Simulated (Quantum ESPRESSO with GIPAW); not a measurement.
# KPO3: from the crystal structure to its NMR spectrum

Aim: the magnetic shielding of every site in KPO3.

Calculated with Quantum ESPRESSO with GIPAW 8.0dev (patched build); DFT, PBEsol, plane-wave PAW (pslibrary 1.0.0 recipes), scalar-relativistic, GIPAW; a patched development version of the program.

## 1. The starting structure

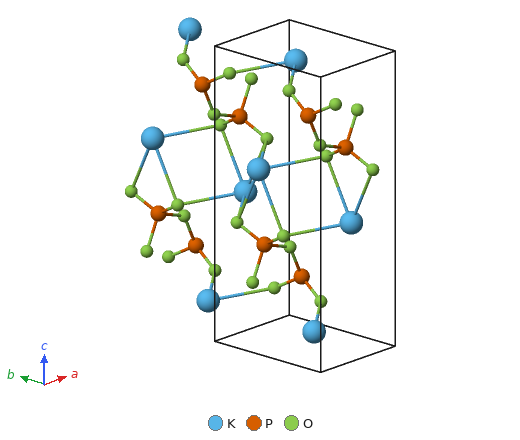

The cell as given, from a free direction (potassium blue, phosphorus orange, oxygen green). 1×2×1 cells are drawn.

The cell is an entry of the Crystallography Open Database; it need not be the form that is stable at ambient conditions.

This structure had its atoms relaxed beforehand (DFT, PBEsol, plane-wave PAW (pslibrary 1.0.0 recipes), Quantum ESPRESSO with GIPAW), starting from the database entry, since shieldings follow bond lengths closely.

## 2. Self-consistent run

GIPAW is a response on top of the ground state, so the wavefunctions come first. Their errors pass straight into the induced current, hence the tight threshold. No empty states are asked for: the response is solved without them. The mesh has a spacing of 0.36 Å⁻¹ at most. The PAW files were made with ld1.x from the pslibrary 1.0.0 recipes, with GIPAW reconstruction switched on.

File scf.in:

```
&control
  calculation = 'scf'
  prefix = 'x'
  outdir = './tmp/'
  pseudo_dir = './'
/
&system
  ibrav = 0
  nat = 20
  ntyp = 3
  ecutwfc = 55
  ecutrho = 330
  nbnd = 64
/
&electrons
  conv_thr = 1.0d-10
  mixing_beta = 0.7
  electron_maxstep = 100
/
ATOMIC_SPECIES
  K 39.098 K.pbesol-spn-kjpaw_psl.1.0.0-gipaw.UPF
  P 30.974 P.pbesol-n-kjpaw_psl.1.0.0-gipaw.UPF
  O 15.999 O.pbesol-n-kjpaw_psl.1.0.0-gipaw.UPF
CELL_PARAMETERS angstrom
  4.54000000 0.00000000 0.00000000
  0.00000000 5.89000000 0.00000000
  0.00000000 0.00000000 12.80000000
ATOMIC_POSITIONS crystal
  K 0.76745783 0.25000000 0.41233053
  K 0.23254217 0.75000000 0.58766947
  K 0.73254217 0.75000000 0.91233053
  K 0.26745783 0.25000000 0.08766947
  P 0.31109221 0.75000000 0.32635643
  P 0.68890779 0.25000000 0.67364357
  P 0.18890779 0.25000000 0.82635643
  P 0.81109221 0.75000000 0.17364357
  O 0.74361534 0.03069442 0.61704449
  O 0.25638466 0.53069442 0.38295551
  O 0.75638466 0.96930558 0.11704449
  O 0.24361534 0.46930558 0.88295551
  O 0.25638466 0.96930558 0.38295551
  O 0.74361534 0.46930558 0.61704449
  O 0.24361534 0.03069442 0.88295551
  O 0.75638466 0.53069442 0.11704449
  O 0.65420137 0.75000000 0.28789619
  O 0.34579863 0.25000000 0.71210381
  O 0.84579863 0.25000000 0.78789619
  O 0.15420137 0.75000000 0.21210381
K_POINTS automatic
  4 3 2 1 1 1
```

Started as:

```
$ mpirun -np 4 pw.x -nk 4 -in scf.in > scf.out
```

What it wrote:

```text
using ibrav=0 with symmetry is DISCOURAGED, use correct ibrav instead

     bravais-lattice index     =            0
     lattice parameter (alat)  =       8.5794  a.u.
     unit-cell volume          =    2309.8178 (a.u.)^3
     number of atoms/cell      =           20
     number of atomic types    =            3
     number of electrons       =       128.00
     number of Kohn-Sham states=           64
     kinetic-energy cutoff     =      55.0000  Ry
     charge density cutoff     =     330.0000  Ry
     scf convergence threshold =      1.0E-10
     mixing beta               =       0.7000
     number of iterations used =            8  plain     mixing
     Exchange-correlation= SLA-PW-PSX-PSC
                           (   1   4  10   8   0   0   0)
[...]
K                 9.00    39.09800     K ( 1.00)
     P                 5.00    30.97400     P ( 1.00)
     O                 6.00    15.99900     O ( 1.00)

      8 Sym. Ops., with inversion, found ( 6 have fractional translation)
[...]
number of k points=     4
[...]
Dense  grid:   233759 G-vectors     FFT dimensions: (  50,  72, 144)

     Smooth grid:   127351 G-vectors     FFT dimensions: (  48,  54, 120)

     Check: negative core charge=   -0.000003

     Initial potential from superposition of free atoms

     starting charge     127.9251, renormalised to     128.0000
     Starting wfcs are   96 randomized atomic wfcs

     Self-consistent Calculation

     iteration #  1     ecut=    55.00 Ry     beta= 0.70
     Davidson diagonalization with overlap
     ethr =  1.00E-02,  avg # of iterations =  2.0

     total energy              =   -1153.68767604 Ry
     estimated scf accuracy    <       6.44386846 Ry

     iteration #  2     ecut=    55.00 Ry     beta= 0.70
     Davidson diagonalization with overlap
     ethr =  5.03E-03,  avg # of iterations =  9.5

     total energy              =   -1157.05625294 Ry
     estimated scf accuracy    <       7.98908399 Ry

     iteration #  3     ecut=    55.00 Ry     beta= 0.70
     Davidson diagonalization with overlap
     ethr =  5.03E-03,  avg # of iterations =  2.0

     total energy              =   -1156.62621440 Ry
     estimated scf accuracy    <       2.39138200 Ry

[...]
total energy              =   -1158.45110349 Ry
[...]
iteration # 32     ecut=    55.00 Ry     beta= 0.70
     Davidson diagonalization with overlap
     ethr =  1.59E-13,  avg # of iterations =  1.8

     total energy              =   -1158.45110349 Ry
     estimated scf accuracy    <          2.3E-10 Ry

     iteration # 33     ecut=    55.00 Ry     beta= 0.70
     Davidson diagonalization with overlap
     ethr =  1.59E-13,  avg # of iterations =  2.0

     End of self-consistent calculation
     [one-electron energies left out]

!    total energy              =   -1158.45110349 Ry
     total all-electron energy =     -9344.702949 Ry
     estimated scf accuracy    <          8.0E-11 Ry

     The total energy is the sum of the following terms:
     one-electron contribution =    -349.12819772 Ry
     hartree contribution      =     235.88675631 Ry
     xc contribution           =    -152.02509967 Ry
     ewald contribution        =    -404.23672239 Ry
     one-center paw contrib.   =    -488.94784001 Ry

     convergence has been achieved in  33 iterations
[...]
JOB DONE.
```

Run time: 2.7 min. Hardware: 4 MPI ranks of Arm Neoverse V2, shared host; peak memory 1.8 GiB.

It converged in 33 cycles to an estimated accuracy of 8e-11 Ry, on 4 irreducible k-points.

## 3. Shieldings

A uniform field breaks periodicity, so gipaw.x applies it as a wave of small q and takes the limit. It solves for the first-order states, builds the induced current and gets the field at each nucleus by Biot–Savart; the PAW spheres add what the smooth waves miss near the nuclei. pawproj makes the reconstruction use the PAW data sets' own projectors.

File nmr.in:

```
&inputgipaw
  job = 'nmr'
  prefix = 'x'
  tmp_dir = './tmp/'
  restart_mode = 'from_scratch'
  verbosity = 'low'
  q_gipaw = 0.01
  spline_ps = .true.
  conv_threshold = 1.0d-11
  use_nmr_macroscopic_shape = .false.
  pawproj(1) = .true.
  pawproj(2) = .true.
  pawproj(3) = .true.
/
```

Started as:

```
$ mpirun -np 4 gipaw.x -in nmr.in > nmr.out
```

What it wrote:

```text
[banner, memory and clock lines left out]
[a note of our patched build left out]

     Parallelizing q-star over 1 images

     IMPORTANT: XC functional enforced from input :
     Exchange-correlation= PBESOL
                           (   1   4  10   8   0   0   0)
     Any further DFT definition will be discarded
     Please, verify this is what you really want

     Check: negative core charge=   -0.000003
[...]
projs nearly linearly dependent: l=0  n1,n2= 1, 2  s=  0.99583929
[...]
alpha_pv=     54.0773 eV

     spline_ps is .false., expect some extrapolation errors

     q-space interpolation up to    66.00 Rydberg

     GIPAW job: nmr
     NMR macroscopic correction: no
[...]
Computing the magnetic susceptibility     isolve=0    ethr=  0.1000E-10
     Starting from scratch
     k-point #    1 of     4      pool #  1    cpu time:       2.0
[...]
End of magnetic susceptibility calculation

     f-sum rule (1st term):
          -125.9461          0.0000          0.0000
             0.0000       -125.9057          0.0000
             0.0000          0.0000       -125.9535

     f-sum rule (2nd term):
            -2.6035          0.0000          0.0000
             0.0000         -2.6382          0.0000
             0.0000          0.0000         -2.6012

     f-sum rule (should be  -128.5460):
          -128.5497          0.0000          0.0000
             0.0000       -128.5439          0.0000
             0.0000          0.0000       -128.5547

[... susceptibilities left out ...]
     Contributions to the NMR chemical shifts: -------------------------------

     Macroscopic shape contribution in ppm:                    0.00
             0.0000          0.0000          0.0000
             0.0000          0.0000          0.0000
             0.0000          0.0000          0.0000

     Core contribution in ppm:

     Atom  1  K   pos: (  0.767458  0.324339  1.162518)  core sigma:        1192.38
     Atom  2  K   pos: (  0.232542  0.973018  1.656865)  core sigma:        1192.38
     Atom  3  K   pos: (  0.732542  0.973018  2.572209)  core sigma:        1192.38
     Atom  4  K   pos: (  0.267458  0.324339  0.247174)  core sigma:        1192.38
     Atom  5  P   pos: (  0.311092  0.973018  0.920124)  core sigma:         907.87
     Atom  6  P   pos: (  0.688908  0.324339  1.899259)  core sigma:         907.87
     Atom  7  P   pos: (  0.188908  0.324339  2.329815)  core sigma:         907.87
     Atom  8  P   pos: (  0.811092  0.973018  0.489568)  core sigma:         907.87
     Atom  9  O   pos: (  0.743615  0.039822  1.739685)  core sigma:         270.50
     Atom 10  O   pos: (  0.256385  0.688500  1.079698)  core sigma:         270.50
     Atom 11  O   pos: (  0.756385  1.257535  0.329993)  core sigma:         270.50
     Atom 12  O   pos: (  0.243615  0.608857  2.489390)  core sigma:         270.50
     Atom 13  O   pos: (  0.256385  1.257535  1.079698)  core sigma:         270.50
     Atom 14  O   pos: (  0.743615  0.608857  1.739685)  core sigma:         270.50
     Atom 15  O   pos: (  0.243615  0.039822  2.489390)  core sigma:         270.50
     Atom 16  O   pos: (  0.756385  0.688500  0.329993)  core sigma:         270.50
     Atom 17  O   pos: (  0.654201  0.973018  0.811690)  core sigma:         270.50
     Atom 18  O   pos: (  0.345799  0.324339  2.007694)  core sigma:         270.50
     Atom 19  O   pos: (  0.845799  0.324339  2.221381)  core sigma:         270.50
     Atom 20  O   pos: (  0.154201  0.973018  0.598002)  core sigma:         270.50

     Bare contribution in ppm:

     Atom  1  K   pos: (  0.767458  0.324339  1.162518)  bare sigma:         124.44
[...]
Atom  2  K   pos: (  0.232542  0.973018  1.656865)  bare sigma:         124.44
[...]
Atom  3  K   pos: (  0.732542  0.973018  2.572209)  bare sigma:         124.44
[...]
Atom  4  K   pos: (  0.267458  0.324339  0.247174)  bare sigma:         124.44
[...]
Atom  5  P   pos: (  0.311092  0.973018  0.920124)  bare sigma:         -38.94
[...]
Atom  6  P   pos: (  0.688908  0.324339  1.899259)  bare sigma:         -38.94
[...]
Atom  7  P   pos: (  0.188908  0.324339  2.329815)  bare sigma:         -38.94
[...]
Atom  8  P   pos: (  0.811092  0.973018  0.489568)  bare sigma:         -38.94
[...]
Atom  9  O   pos: (  0.743615  0.039822  1.739685)  bare sigma:          38.29
[...]
Atom 10  O   pos: (  0.256385  0.688500  1.079698)  bare sigma:          38.29
[...]
Atom 11  O   pos: (  0.756385  1.257535  0.329993)  bare sigma:          38.29
[...]
Atom 12  O   pos: (  0.243615  0.608857  2.489390)  bare sigma:          38.29
[...]
Atom 13  O   pos: (  0.256385  1.257535  1.079698)  bare sigma:          38.29
[...]
Atom 14  O   pos: (  0.743615  0.608857  1.739685)  bare sigma:          38.29
[...]
Atom 15  O   pos: (  0.243615  0.039822  2.489390)  bare sigma:          38.29
[...]
Atom 13  O   pos: (  0.256385  1.257535  1.079698)  para_oo sigma:          -4.17
[...]
Atom 14  O   pos: (  0.743615  0.608857  1.739685)  para_oo sigma:          -4.17
[...]
Atom 15  O   pos: (  0.243615  0.039822  2.489390)  para_oo sigma:          -4.17
[...]
Atom 16  O   pos: (  0.756385  0.688500  0.329993)  para_oo sigma:          -4.17
[...]
Atom 17  O   pos: (  0.654201  0.973018  0.811690)  para_oo sigma:          -3.33
[...]
Atom 18  O   pos: (  0.345799  0.324339  2.007694)  para_oo sigma:          -3.33
[...]
Atom 19  O   pos: (  0.845799  0.324339  2.221381)  para_oo sigma:          -3.33
[...]
Atom 20  O   pos: (  0.154201  0.973018  0.598002)  para_oo sigma:          -3.33
[...]
Paramagnetic US L_R Q_R contribution in ppm:

     Atom  1  K   pos: (  0.767458  0.324339  1.162518)  para_lq sigma:         106.15
[...]
Atom  2  K   pos: (  0.232542  0.973018  1.656865)  para_lq sigma:         106.15
[...]
Atom  3  K   pos: (  0.732542  0.973018  2.572209)  para_lq sigma:         106.15
[...]
Atom  4  K   pos: (  0.267458  0.324339  0.247174)  para_lq sigma:         106.15
[...]
Atom  5  P   pos: (  0.311092  0.973018  0.920124)  para_lq sigma:          26.09
[...]
Atom  6  P   pos: (  0.688908  0.324339  1.899259)  para_lq sigma:          26.09
[...]
Atom  7  P   pos: (  0.188908  0.324339  2.329815)  para_lq sigma:          26.09
[...]
Atom  8  P   pos: (  0.811092  0.973018  0.489568)  para_lq sigma:          26.09
[...]
Atom  9  O   pos: (  0.743615  0.039822  1.739685)  para_lq sigma:        -209.52
[...]
Atom 10  O   pos: (  0.256385  0.688500  1.079698)  para_lq sigma:        -209.52
[...]
Atom 11  O   pos: (  0.756385  1.257535  0.329993)  para_lq sigma:        -209.52
[...]
Atom 12  O   pos: (  0.243615  0.608857  2.489390)  para_lq sigma:        -209.52
[...]
Atom 13  O   pos: (  0.256385  1.257535  1.079698)  para_lq sigma:        -209.52
[...]
Atom 14  O   pos: (  0.743615  0.608857  1.739685)  para_lq sigma:        -209.52
[...]
Atom 15  O   pos: (  0.243615  0.039822  2.489390)  para_lq sigma:        -209.52
[...]
Atom 16  O   pos: (  0.756385  0.688500  0.329993)  para_lq sigma:        -209.52
[...]
Atom 17  O   pos: (  0.654201  0.973018  0.811690)  para_lq sigma:        -208.10
[...]
Atom 18  O   pos: (  0.345799  0.324339  2.007694)  para_lq sigma:        -208.10
[...]
Atom 19  O   pos: (  0.845799  0.324339  2.221381)  para_lq sigma:        -208.10
[...]
Atom 20  O   pos: (  0.154201  0.973018  0.598002)  para_lq sigma:        -208.10
[...]
Total NMR chemical shifts in ppm: ---------------------------------------
     (adopting the Simpson convention for anisotropy and asymmetry)-----------

     Atom  1  K   pos: (  0.767458  0.324339  1.162518)  Total sigma:        1214.94
          1229.3799          0.0000         -1.2687
            -0.0000       1206.8549         -0.0000
            -0.5850          0.0000       1208.5934

     K       1    anisotropy:     21.72    eta:    0.1172
[...]
Atom  2  K   pos: (  0.232542  0.973018  1.656865)  Total sigma:        1214.94
[... its tensor is left out ...]
     Atom  3  K   pos: (  0.732542  0.973018  2.572209)  Total sigma:        1214.94
[... its tensor is left out ...]
     Atom  4  K   pos: (  0.267458  0.324339  0.247174)  Total sigma:        1214.94
[... its tensor is left out ...]
     Atom  5  P   pos: (  0.311092  0.973018  0.920124)  Total sigma:         293.82
           182.3484         -0.0000         -2.6036
             0.0000        479.0561         -0.0000
           -32.9958         -0.0000        220.0670

     P       5    anisotropy:    277.85    eta:    0.2800
[...]
Atom  6  P   pos: (  0.688908  0.324339  1.899259)  Total sigma:         293.82
[... its tensor is left out ...]
     Atom  7  P   pos: (  0.188908  0.324339  2.329815)  Total sigma:         293.82
[... its tensor is left out ...]
     Atom  8  P   pos: (  0.811092  0.973018  0.489568)  Total sigma:         293.82
[... its tensor is left out ...]
     Atom  9  O   pos: (  0.743615  0.039822  1.739685)  Total sigma:         134.10
           115.4628        -11.0617         -2.2540
           -15.0761        178.1700         29.4405
            -1.3294         20.5104        108.6731

     O       9    anisotropy:     81.64    eta:    0.2448
[...]
Atom 10  O   pos: (  0.256385  0.688500  1.079698)  Total sigma:         134.10
[... its tensor is left out ...]
     Atom 11  O   pos: (  0.756385  1.257535  0.329993)  Total sigma:         134.10
[... its tensor is left out ...]
     Atom 12  O   pos: (  0.243615  0.608857  2.489390)  Total sigma:         134.10
[... its tensor is left out ...]
     Atom 13  O   pos: (  0.256385  1.257535  1.079698)  Total sigma:         134.10
[... its tensor is left out ...]
     Atom 14  O   pos: (  0.743615  0.608857  1.739685)  Total sigma:         134.10
[... its tensor is left out ...]
     Atom 15  O   pos: (  0.243615  0.039822  2.489390)  Total sigma:         134.10
[... its tensor is left out ...]
     Atom 16  O   pos: (  0.756385  0.688500  0.329993)  Total sigma:         134.10
[... its tensor is left out ...]
     Atom 17  O   pos: (  0.654201  0.973018  0.811690)  Total sigma:         111.29
           138.8922          0.0000        -52.0285
             0.0000         63.1980         -0.0000
           -50.6224         -0.0000        131.7740

     O      17    anisotropy:    113.24    eta:    0.2740
[...]
Atom 18  O   pos: (  0.345799  0.324339  2.007694)  Total sigma:         111.29
[... its tensor is left out ...]
     Atom 19  O   pos: (  0.845799  0.324339  2.221381)  Total sigma:         111.29
[... its tensor is left out ...]
     Atom 20  O   pos: (  0.154201  0.973018  0.598002)  Total sigma:         111.29
[... its tensor is left out ...]
```

Elapsed: 17 min, on 4 MPI ranks; peak memory 1.2 GiB.

The f-sum rule is met to 0.0087 of 128.5 (0.007 %). Converged shieldings require that this miss be small, but a small miss does not prove them.

From the symmetric part of each tensor, with principal values σ11 ≤ σ22 ≤ σ33: σ_iso is their mean, the span is σ33 − σ11 and the skew 3(σ_iso − σ22)/span. (gipaw.x prints an anisotropy in another convention.)

| site | atom no. | atoms in cell | σ_iso (ppm) | span (ppm) | skew |
| --- | --- | --- | --- | --- | --- |
| K | 1 | 4 | 1214.9 | 22.6 | 0.85 |
| P | 5 | 4 | 293.8 | 303.8 | 0.66 |
| O(1) | 9 | 8 | 134.1 | 88.3 | 0.70 |
| O(2) | 17 | 4 | 111.3 | 123.6 | 0.67 |

The macroscopic shape term is switched off. For a spherical sample the valence susceptibility of this run would add about 8 ppm to every site, a rough estimate, since the susceptibility converges slowly and lacks part of the PAW terms. Differences within the crystal don't depend on it, but shieldings of different compounds can't be compared to better than a few ppm without it.

In this run the largest span is that of P (site symmetry m), with principal values 175.3, 227.1 and 479.1 ppm.

17O and 39K also have a quadrupolar coupling here. It is not given: on PAW files the efg job of this gipaw.x leaves out the augmentation charge of neighbouring atoms and can miss by tens of per cent.

## 4. From shieldings to shifts

A shielding is counted from the bare nucleus and a shift from a reference compound, with the opposite sign. A fitted line does better than one reference, as its slope takes up part of the functional's error.

Reference lines, from the same functional and files: 31P: δ = (270.1 − σ) / 1.143, zero at H3PO4 85%, fitted to 5 measured values, from AlPO4, BPO4, CsH2PO4, Li3PO4 and NH4H2PO4, with a scatter of 0.84 ppm r.m.s., on σ without the shape term. Kinds of site that fitted badly were split off after the misses were seen, so the scatter is that of the points kept.

Covalently bonded atoms count as neighbours within 1.18 times the sum of their radii. Otherwise a cation's neighbours lie within 1.2 times its shortest bond (1.3 for large cations, each anion's radius taken off where they differ), and an anion's are the cations that count it.

| site | atom no. | atoms in cell | surroundings | bonds (Å) | δ_iso (ppm) |
| --- | --- | --- | --- | --- | --- |
| K | 1 | 4 | KO8 | 2.79 to 3.39 | - |
| P | 5 | 4 | PO4, Q2 | 1.50 to 1.63 | -20.8 |
| O(1) | 9 | 8 | non-bridging on P; 4 neighbours | 1.50 to 2.92 | - |
| O(2) | 17 | 4 | bridging P-O-P, 134°; 4 neighbours | 1.63 to 3.39 | - |

By surroundings the O shieldings are bridging P-O-P: 111.3; non-bridging on P: 134.1 ppm.

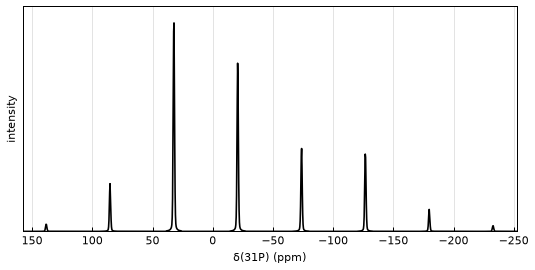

Simulated spectrum: 31P MAS at 15 kHz, 16.4 T (282.9 MHz), lines broadened by 1.2 ppm; rigid lattice, with dipolar and J couplings left out. Lines over 1.5 % of the strongest (ppm: area): 138.3: 0.03, 85.3: 0.21, 32.3: 1.00, -20.8: 0.78, -73.8: 0.38, -126.8: 0.37, -179.8: 0.10, -232.8: 0.03. Spinning sidebands lie 53.0 ppm apart.

## 5. What came out

```yaml
31p_shift: -20.8 ppm
17o_shielding_without_shape_term: 111.3, 134.1 ppm
39k_shielding_without_shape_term: 1214.9 ppm
```

31P has one site (PO4, Q2), with isotropic shift -20.8 ppm. No sound run at another cutoff or mesh is at hand, so convergence rests on the f-sum rule and on experience with these files. This build of gipaw.x prints that it is not audited and that its numbers are no references by themselves. It also reports spline_ps as false although the input sets it; why was not traced.

[Banner, clock, file and message-heading lines were taken out of the pw.x and gipaw.x logs.]

[Logs are printed without paths, hosts, clocks, repeated set-up lines and the standing remarks that a program may print on its own settings, such as how far it seeks lower states.]

[Hosts, paths, dates, database ids (printed as entryN), source tags and the programs' standing remarks are cut or masked in the printed files.]

[Where no reference line passes its bar on scatter, no shift is given, so a measured shift of this compound may stand uncompared.]
